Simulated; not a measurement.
# RbScS₂: the dielectric function

RbScS₂ (space group R3̄m, No. 166), with a = 3.830 Å and c = 22.656 Å. The program computed the response with PBE, for independent particles, on a mesh of 8 × 8 × 8 k-points, with Gaussian lines of 0.17 eV full width.

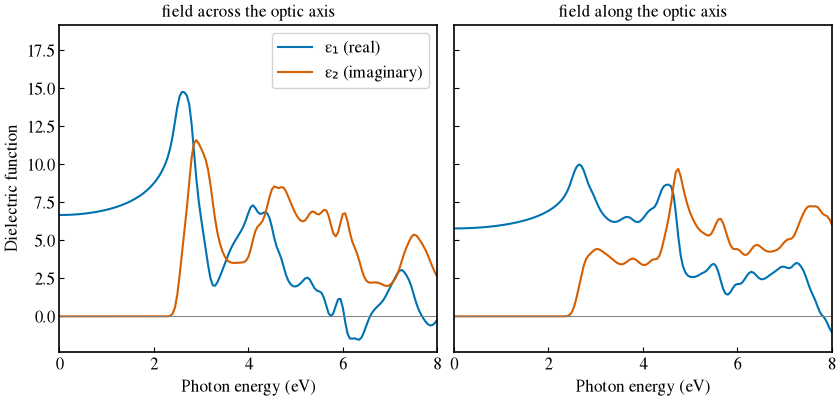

With the ions held still, the dielectric constant at zero frequency is 6.67 with the field across the optic axis; its root, 2.58, is the refractive index between the lattice vibrations and the gap. ε₂ is largest at 2.9 eV, where it reaches 11.6, with further clear peaks at 4.6, 5.6 and 6.0 eV. ε₁ first turns negative at 6.0 eV. With the field along the optic axis, ε₁ starts from 5.78 (an index of 2.40). ε₂ is largest at 4.8 eV, where it reaches 9.70, with further clear peaks at 5.6, 7.6 and 7.6 eV. ε₁ turns negative at 7.8 eV. The smallest vertical gap on the mesh is 2.48 eV.

Weak waves in the curves can still stem from the k-mesh. The attraction between electron and hole is left out; it would move strength to lower energies. Local fields are left out too. The smallest gap of all, 1.77 eV on the mesh, is indirect; the weak absorption that sets in there needs phonons and is missing here. PBE as a rule gives too small gaps, so direct absorption probably starts at a higher energy in the real crystal.

Cost of the run (SCF and optical response, PBE, RbScS2, 4 atoms, k-mesh 7×7×7, cutoff 420 eV, dense mesh 8×8×8): 73 s of wall time on 4 threads of Intel Xeon at 2.50GHz (Skylake/Cascade Lake), shared host.
